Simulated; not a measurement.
# Magnetic order in a calculation of MnSe

MnSe in the cubic space group Fm3̄m. Collinear spins, PBEsol+U. Red arrows stand for moments up, blue ones for moments down; the arrows' direction in space is only a way to draw them. Other atoms are drawn small. Thin lines mark a cell that repeats in the calculation.

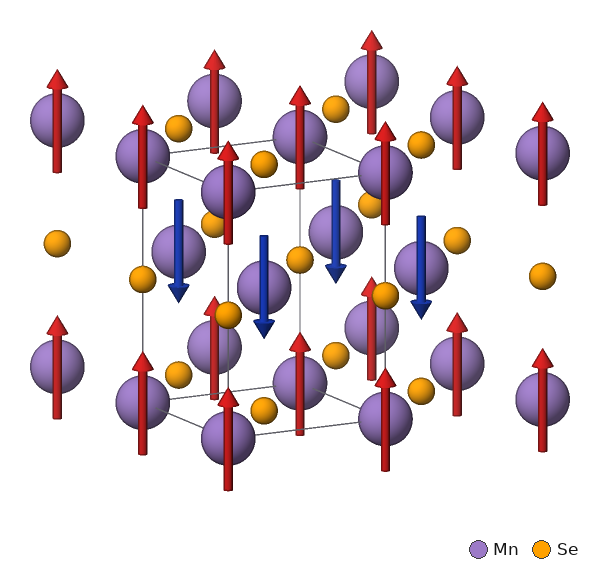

The Mn atoms carry 4.55 μB each, as the program attributes them to the atoms. Counted once each, as many moments point up as down, so the order is antiferromagnetic; the picture shows some atoms more than once. Seen from any one Mn atom, of the 12 Mn at 3.87 Å, 4 are parallel and 8 antiparallel; all six Mn at 5.47 Å are parallel; of the 24 Mn at 6.70 Å, 8 are parallel and 16 antiparallel. Whether this order is the lowest in energy takes runs of other orders to tell.

Measured cost: 3.5 s on 4 threads of Arm Neoverse V1, shared host (SCF, PBEsol+U, spin-polarised, MnSe, 4 atoms, k-mesh 8×4×8, cutoff 420 eV).
